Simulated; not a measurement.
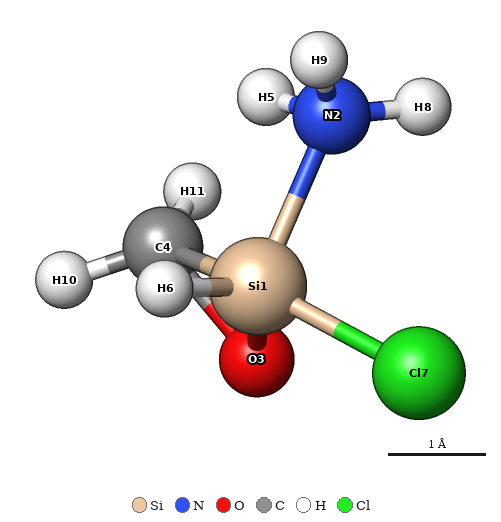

**Figure 1.** The input geometry (ball-and-stick view, seen at a tilt; atoms are numbered from 1 in the order of the input).

CH6ClNOSi: geometry relaxation (part 1 of 2)

The run: geometry relaxation of CH6ClNOSi. Method and program: RKS PBE0-D4/def2-TZVP.

The geometry is a transition state displaced along its imaginary mode. The reaction was set up to form N2–H5 and Si1–C4 and to break Si1–N2 and C4–H5 (atoms counted from 1 in the order of the input); sticks are drawn by distance alone. Figures and captions count atoms from 1; the log counts them from 0 in places.

The input:
```yaml
crystal:
  periodic: [false, false, false]
  atoms:
    - {symbol: Si, position_ang: [-0.743382, 0.371939, -0.207647]}
    - {symbol: N, position_ang: [0.473670, 0.231697, 1.273709]}
    - {symbol: O, position_ang: [-0.954791, -1.011763, -1.037385]}
    - {symbol: C, position_ang: [0.483928, -0.588976, -1.288150]}
    - {symbol: H, position_ang: [1.120303, -0.071717, 0.608034]}
    - {symbol: H, position_ang: [-0.705337, 1.774490, -0.658883]}
    - {symbol: Cl, position_ang: [-2.501339, 0.478524, 1.007412]}
    - {symbol: H, position_ang: [0.280053, -0.487726, 1.962875]}
    - {symbol: H, position_ang: [0.769746, 1.101614, 1.707230]}
    - {symbol: H, position_ang: [0.651064, -0.332473, -2.328982]}
    - {symbol: H, position_ang: [1.126085, -1.465410, -1.038312]}
basis:
  gaussian: {orbitals: def2-TZVP}
hamiltonian: {xc: pbe0, dispersion: d4}
relax: {f_tol: 0.005, max_steps: 200}
```

Launch command:
```bash
dft run in.yaml --threads 8 --pin off --events-out ev --progress --plain --max-ram 19148MiB
```

The program's output:
```
Functional definition: PBE0
  name "PBE0"
  cite "Adamo & Barone, J. Chem. Phys. 110, 6158 (1999) doi:10.1063/1.478522"
  cite "Perdew, Burke & Ernzerhof, Phys. Rev. Lett. 77, 3865 (1996) doi:10.1103/PhysRevLett.77.3865"
  parent pbe
  parameter a = 0.25
  parameter kappa = 0.804
  parameter beta = 0.06672455060314922
  exchange = (1 - a)*pbe_x(kappa = kappa, mu = beta*pi^2/3) + a*exact_x
  correlation = pbe_c(beta = beta)
1286 factors; their error is unknown
mean field evaluation 1: about -25053.8340 eV, gradient 6.8e1 eV
mean field evaluation 2: about -25042.5809 eV, gradient 1.0e2 eV
mean field evaluation 4: about -25062.6140 eV, gradient 5.2e0 eV
mean field evaluation 8: about -25062.6667 eV, gradient 3.2e-1 eV
mean field evaluation 16: about -25062.7326 eV, gradient 5.6e-3 eV
mean field -25062.73261558 eV, -921.0384354921 hartree, gradient 2.3e-5 eV, S^2 0.000000; 0 other end points of the search recorded, 0 dependent functions left out
the calculation of the forces begins
reference -25062.73264659 eV, -921.0384366320 hartree; 29, 29 occupied and 174, 174 virtual orbitals, 1286 factors
relax step   1: F+E_penalty+E_count = -25062.95365377 eV  Δ(F+E_penalty+E_count) = +0.000e0 eV  max|allowed force component| = 2.179e0 eV/Å  Δτ_max = 0.0000 Å  (30 SCF iters, accepted)
these checks for a lower state are left out or cut short: starts, cluster_reference, orbital_swaps, neighbouring_geometries, increment
1286 factors; their error is unknown
mean field -25062.94755532 eV, -921.0463343819 hartree, gradient 1.4e-5 eV, S^2 0.000000; 0 other end points of the search recorded, 0 dependent functions left out
[... from here on the field's lines of each further geometry are left out, up to the last ...]
relax step   2: F+E_penalty+E_count = -25063.16805765 eV  Δ(F+E_penalty+E_count) = -2.144e-1 eV  max|allowed force component| = 6.395e-1 eV/Å  Δτ_max = 0.1932 Å  (30 SCF iters, accepted)
relax step   3: F+E_penalty+E_count = -25063.23109025 eV  Δ(F+E_penalty+E_count) = -6.303e-2 eV  max|allowed force component| = 1.271e0 eV/Å  Δτ_max = 0.1948 Å  (31 SCF iters, accepted)
relax step   4: F+E_penalty+E_count = -25063.28016860 eV  Δ(F+E_penalty+E_count) = -4.908e-2 eV  max|allowed force component| = 9.362e-1 eV/Å  Δτ_max = 0.1056 Å  (30 SCF iters, accepted)
relax step   5: F+E_penalty+E_count = -25063.25945506 eV  Δ(F+E_penalty+E_count) = +2.071e-2 eV  max|allowed force component| = 8.216e-1 eV/Å  Δτ_max = 0.1455 Å  (31 SCF iters, rejected (line search))
relax step   6: F+E_penalty+E_count = -25063.31212541 eV  Δ(F+E_penalty+E_count) = -3.196e-2 eV  max|allowed force component| = 2.203e-1 eV/Å  Δτ_max = 0.0727 Å  (31 SCF iters, accepted)
relax step   7: F+E_penalty+E_count = -25063.32187292 eV  Δ(F+E_penalty+E_count) = -9.748e-3 eV  max|allowed force component| = 2.266e-1 eV/Å  Δτ_max = 0.1000 Å  (31 SCF iters, accepted)
relax step   8: F+E_penalty+E_count = -25063.33464412 eV  Δ(F+E_penalty+E_count) = -1.277e-2 eV  max|allowed force component| = 1.661e-1 eV/Å  Δτ_max = 0.1500 Å  (29 SCF iters, accepted)
relax step   9: F+E_penalty+E_count = -25063.31327984 eV  Δ(F+E_penalty+E_count) = +2.136e-2 eV  max|allowed force component| = 9.019e-1 eV/Å  Δτ_max = 0.1951 Å  (30 SCF iters, rejected (line search))
relax step  10: F+E_penalty+E_count = -25063.34163087 eV  Δ(F+E_penalty+E_count) = -6.987e-3 eV  max|allowed force component| = 1.916e-1 eV/Å  Δτ_max = 0.0975 Å  (30 SCF iters, accepted)
relax step  11: F+E_penalty+E_count = -25063.34943913 eV  Δ(F+E_penalty+E_count) = -7.808e-3 eV  max|allowed force component| = 3.178e-1 eV/Å  Δτ_max = 0.0994 Å  (31 SCF iters, accepted)
relax step  12: F+E_penalty+E_count = -25063.35627844 eV  Δ(F+E_penalty+E_count) = -6.839e-3 eV  max|allowed force component| = 2.359e-1 eV/Å  Δτ_max = 0.0498 Å  (31 SCF iters, accepted)
relax step  13: F+E_penalty+E_count = -25063.36457573 eV  Δ(F+E_penalty+E_count) = -8.297e-3 eV  max|allowed force component| = 1.469e-1 eV/Å  Δτ_max = 0.1252 Å  (30 SCF iters, accepted)
relax step  14: F+E_penalty+E_count = -25063.36926893 eV  Δ(F+E_penalty+E_count) = -4.693e-3 eV  max|allowed force component| = 5.647e-1 eV/Å  Δτ_max = 0.1999 Å  (36 SCF iters, accepted)
relax step  15: F+E_penalty+E_count = -25063.40199702 eV  Δ(F+E_penalty+E_count) = -3.273e-2 eV  max|allowed force component| = 4.984e-1 eV/Å  Δτ_max = 0.0601 Å  (31 SCF iters, accepted)
relax step  16: F+E_penalty+E_count = -25063.46379425 eV  Δ(F+E_penalty+E_count) = -6.180e-2 eV  max|allowed force component| = 3.454e-1 eV/Å  Δτ_max = 0.1990 Å  (36 SCF iters, accepted)
relax step  17: F+E_penalty+E_count = -25063.50967678 eV  Δ(F+E_penalty+E_count) = -4.588e-2 eV  max|allowed force component| = 4.173e-1 eV/Å  Δτ_max = 0.1954 Å  (36 SCF iters, accepted)
relax step  18: F+E_penalty+E_count = -25063.52532742 eV  Δ(F+E_penalty+E_count) = -1.565e-2 eV  max|allowed force component| = 3.515e-1 eV/Å  Δτ_max = 0.1128 Å  (31 SCF iters, accepted)
relax step  19: F+E_penalty+E_count = -25063.53472433 eV  Δ(F+E_penalty+E_count) = -9.397e-3 eV  max|allowed force component| = 2.795e-1 eV/Å  Δτ_max = 0.0619 Å  (31 SCF iters, accepted)
relax step  20: F+E_penalty+E_count = -25063.53993187 eV  Δ(F+E_penalty+E_count) = -5.208e-3 eV  max|allowed force component| = 4.249e-2 eV/Å  Δτ_max = 0.0245 Å  (31 SCF iters, accepted)
relax step  21: F+E_penalty+E_count = -25063.54027077 eV  Δ(F+E_penalty+E_count) = -3.389e-4 eV  max|allowed force component| = 1.787e-2 eV/Å  Δτ_max = 0.0073 Å  (32 SCF iters, accepted)
relax step  22: F+E_penalty+E_count = -25063.54034142 eV  Δ(F+E_penalty+E_count) = -7.065e-5 eV  max|allowed force component| = 1.081e-2 eV/Å  Δτ_max = 0.0068 Å  (32 SCF iters, accepted)
the calculation of the forces begins
reference -25063.32407940 eV, -921.0601713867 hartree; 29, 29 occupied and 174, 174 virtual orbitals, 1286 factors
relax step  23: F+E_penalty+E_count = -25063.54036488 eV  Δ(F+E_penalty+E_count) = -2.346e-5 eV  max|allowed force component| = 4.326e-3 eV/Å  Δτ_max = 0.0024 Å  (33 SCF iters, accepted)
1286 factors; their error is unknown
mean field evaluation 192: about -25063.3238 eV, gradient 4.0e-1 eV
```

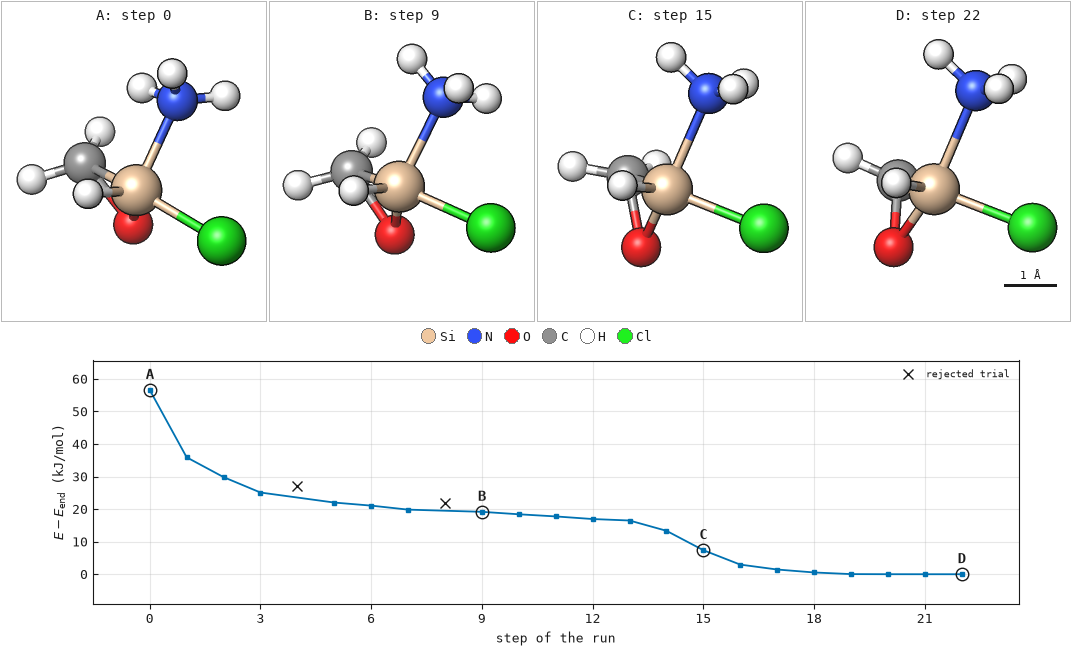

**Figure 2.** Frames of the relaxation (ball-and-stick view, seen at a tilt) above the curves, on which the letters mark them (the first geometry is step 0 here and step 1 in the log).

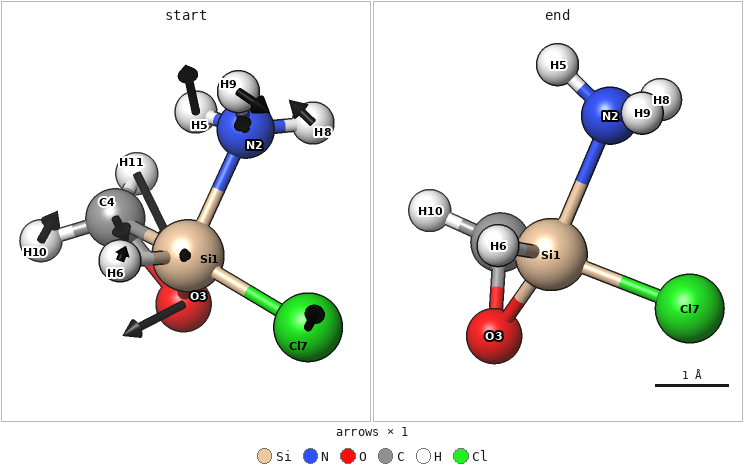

**Figure 3.** Before (left) and after (right) the relaxation, at one scale (ball-and-stick view, seen at a tilt). The black arrows give the displacements, at true length. The energy falls by 56.6 kJ/mol in 22 geometry steps. The largest force component goes from 2.2 to 0.0043 eV/Å. The line search rejected the trial steps at points 4, 8 (counted from 0) and went back. The atom that moves furthest after the best rigid fit is H11 (1.16 Å). Largest moves by element: H 1.16 Å, O 1.04 Å, Cl 0.80 Å, C 0.46 Å, N 0.33 Å, Si 0.18 Å. Among the contacts that change: Si1–N2 1.922 → 2.131 Å, Si1–C4 1.897 → 1.803 Å, Si1–Cl7 2.140 → 2.081 Å, Si1–O3 1.627 → 1.670 Å. Among the angles that change: N2–Si1–O3 114.4° → 154.5°, C4–Si1–Cl7 151.7° → 121.7°, Si1–N2–H5 85.2° → 110.3°. (Atoms are counted from 1 in the order of the input.)

```
mean field -25063.32404745 eV, -921.0601702127 hartree, gradient 2.5e-5 eV, S^2 0.000000; 1 other end points of the search recorded, 0 dependent functions left out
the calculation of the forces begins
reference -25063.32407940 eV, -921.0601713867 hartree; 29, 29 occupied and 174, 174 virtual orbitals, 1286 factors
Total energy: -25063.54039682 eV, -921.0681209054 hartree
Atom 0 at    -0.650732     0.304608    -0.334895 Å, force    -0.003979     0.000935     0.004326 eV/Å
Atom 1 at     0.637354     0.499926     1.351260 Å, force     0.002841    -0.001092    -0.000291 eV/Å
Atom 2 at    -1.118489    -0.322645    -1.810523 Å, force    -0.000214    -0.001010    -0.000221 eV/Å
Atom 3 at     0.170164    -0.911685    -1.383132 Å, force     0.002158     0.003363    -0.002729 eV/Å
Atom 4 at     1.559157     0.805410     1.056390 Å, force    -0.000962    -0.000147     0.000130 eV/Å
Atom 5 at    -0.558907     1.773457    -0.470653 Å, force    -0.000123    -0.000802    -0.000084 eV/Å
Atom 6 at    -2.137477    -0.242354     1.014298 Å, force     0.000177     0.000547    -0.000907 eV/Å
Atom 7 at     0.729417    -0.404318     1.802526 Å, force    -0.001158     0.001410    -0.000653 eV/Å
Atom 8 at     0.275389     1.157087     2.035558 Å, force     0.000316     0.000154     0.000877 eV/Å
Atom 9 at     0.992715    -0.673652    -2.060103 Å, force     0.002677    -0.000483    -0.001985 eV/Å
Atom 10 at     0.101408    -1.985636    -1.200824 Å, force    -0.001734    -0.002875     0.001538 eV/Å
Dipole moment:     1.019965     0.264823     0.923398 e Å
```

Trajectory as extended XYZ (Å, eV, eV/Å), 19 of the 23 frames kept, from step=1 to step=23:
```
11
Properties=species:S:1:pos:R:3:forces:R:3 step=1 energy=-25062.95365
Si   -0.7434    0.3719   -0.2076   -0.2878  -0.0226   0.0379
N     0.4737    0.2317    1.2737   -1.4368   0.7252   1.4011
O    -0.9548   -1.0118   -1.0374    0.0087   0.1865  -0.1914
C     0.4839   -0.5890   -1.2881    0.0221  -0.7562   0.0295
H     1.1203   -0.0717    0.6080    2.1792  -0.7826  -1.0653
H    -0.7053    1.7745   -0.6589   -0.0541   0.0640  -0.0341
Cl   -2.5013    0.4785    1.0074    0.2467  -0.0471  -0.0730
H     0.2801   -0.4877    1.9629   -0.1448   0.1442   0.0780
H     0.7697    1.1016    1.7072   -0.1788  -0.1077   0.0733
H     0.6511   -0.3325   -2.3290   -0.1374  -0.0003  -0.2558
H     1.1261   -1.4654   -1.0383   -0.2169   0.5966  -0.0003
11
Properties=species:S:1:pos:R:3:forces:R:3 step=2 energy=-25063.16806
Si   -0.6925    0.3702   -0.2261    0.0512  -0.0712  -0.2504
N     0.4675    0.2359    1.3176    0.2293  -0.1989  -0.4806
O    -0.9545   -1.0177   -1.0366    0.1253   0.0042  -0.1017
C     0.4655   -0.5981   -1.3764   -0.1943  -0.1741   0.2142
H     1.2499   -0.1066    0.7470    0.1808   0.0715   0.6395
H    -0.6885    1.7744   -0.6837   -0.0552   0.0575   0.0460
Cl   -2.4103    0.4673    1.0278   -0.1156   0.0108   0.1047
H     0.1686   -0.4435    2.0183    0.0051   0.1643  -0.2079
H     0.6886    1.1211    1.7671   -0.0434  -0.1019  -0.0670
H     0.5457   -0.3897   -2.4479    0.0097   0.0324   0.1533
H     1.1599   -1.4131   -1.1072   -0.1929   0.2052  -0.0499
11
Properties=species:S:1:pos:R:3:forces:R:3 step=3 energy=-25063.23109
Si   -0.6852    0.3654   -0.2423    0.4578  -0.1490  -0.3979
N     0.4950    0.2322    1.2950    0.9751  -0.4366  -0.4633
O    -0.9770   -1.0115   -1.0645    0.0371  -0.0414  -0.0479
C     0.4478   -0.6129   -1.3930   -0.3702   0.2369   0.0097
H     1.3984   -0.1179    0.8725   -1.2707   0.5197   0.8370
H    -0.7136    1.7818   -0.6766    0.0030  -0.0358   0.0340
Cl   -2.3866    0.4571    1.0430   -0.0229  -0.0152   0.1763
H     0.1195   -0.4174    1.9909    0.1576   0.1034  -0.2095
H     0.6345    1.1312    1.7556    0.0310  -0.1290  -0.0895
H     0.5350   -0.3860   -2.4603    0.0233  -0.0441   0.1359
H     1.1323   -1.4217   -1.1205   -0.0212  -0.0087   0.0151
11
Properties=species:S:1:pos:R:3:forces:R:3 step=5 energy=-25063.25945 accepted=F
Si   -0.6050    0.3252   -0.2830   -0.8216   0.4727   0.0480
N     0.5365    0.2545    1.2877   -0.0885  -0.0448   0.1043
O    -1.0534   -0.9666   -1.1937    0.2863   0.1203   0.1650
C     0.4085   -0.6613   -1.4235    0.0742  -0.2067  -0.2167
H     1.4874    0.0012    1.0341   -0.0430   0.0142   0.0578
H    -0.7740    1.7581   -0.6172    0.4381  -0.0366  -0.2371
Cl   -2.2837    0.4627    1.0885    0.0191  -0.2740   0.1950
H     0.1318   -0.4316    1.9238    0.1161   0.0310   0.0161
H     0.5240    1.1499    1.7695   -0.0119  -0.0174   0.0180
H     0.5948   -0.3846   -2.4571    0.0306   0.0025  -0.1337
H     1.0331   -1.5072   -1.1292    0.0005  -0.0612  -0.0168
```

Run time: the PBE0-D4/def2-TZVP run behind this (11 atoms in its input) needed 56 s on 8 threads of Arm Neoverse V1. The host was shared, so the time is rough. The program was a development build.
